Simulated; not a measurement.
# How the atoms sit in IrAs₃

IrAs₃, cubic, space group Im3̄ (No. 204), with a = 8.434 Å. The picture shows the structure after relaxing cell and atoms with LDA.

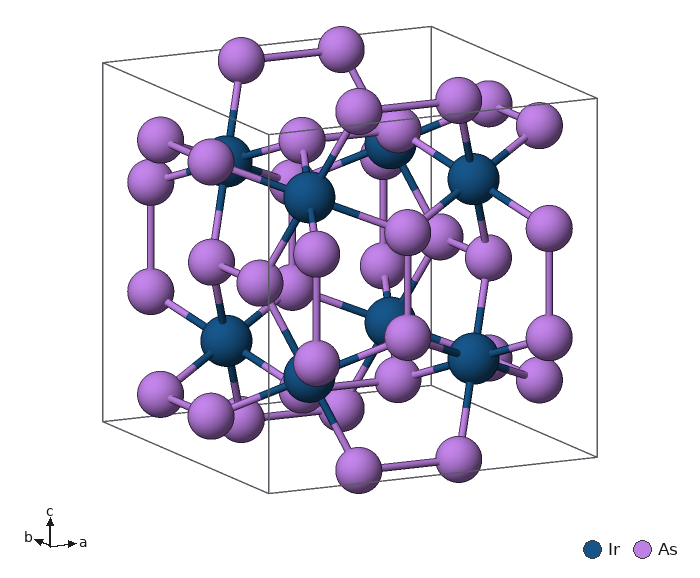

The frame is the conventional cell.

Around each Ir lie six As, at the corners of a distorted octahedron, 2.43 Å away. The IrAs₆ octahedra share corners with one another. Each As is bound to two As and two Ir. Taken together, the bonds run through the whole crystal in three dimensions.

The conventional cell holds 8 formula units in 599.9 Å³, which makes a density of 9.23 g/cm³. The relaxed cell's volume is 1.2 % smaller than the measured one.

Cost of the run (cell relaxation, LDA, As3Ir, 16 atoms, k-mesh 6×6×6, cutoff 420 eV): 64 s of wall time on 4 threads of Arm Neoverse V1, shared host.
